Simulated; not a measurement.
# Magnetic order in a calculation of FeAs

FeAs, monoclinic, space group P2₁/m (No. 11). Collinear spins, PBEsol. Red arrows stand for moments up, blue ones for moments down; the arrows' direction in space is only a way to draw them. Other atoms are drawn small. Thin lines mark a cell that repeats in the calculation.

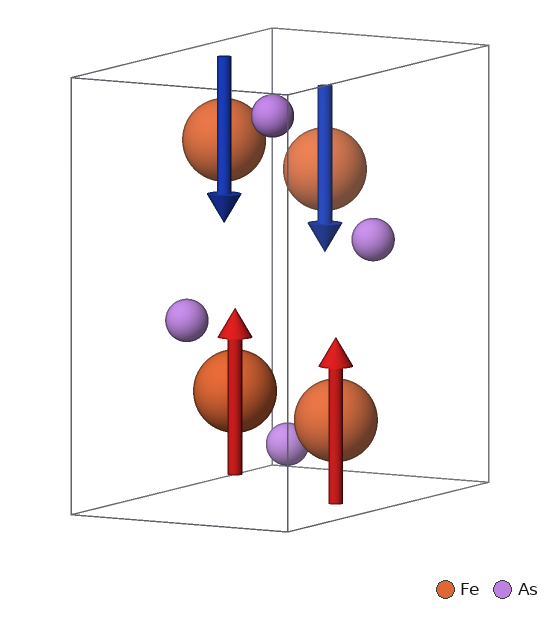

The Fe atoms carry 1.23 μB each, as the program attributes them to the atoms. Counted once each, as many moments point up as down, so the order is antiferromagnetic. Seen from any one Fe atom, both Fe at 2.83 Å are antiparallel; both Fe at 2.88 Å are parallel; both Fe at 3.39 Å are parallel. One run doesn't tell whether another order has a lower energy.

Measured cost: 69 s on 4 threads of Intel Xeon Platinum 8375C at 2.90GHz (Ice Lake), shared host (SCF, PBEsol, spin-polarised, FeAs, 8 atoms, k-mesh 6×10×6, cutoff 420 eV).
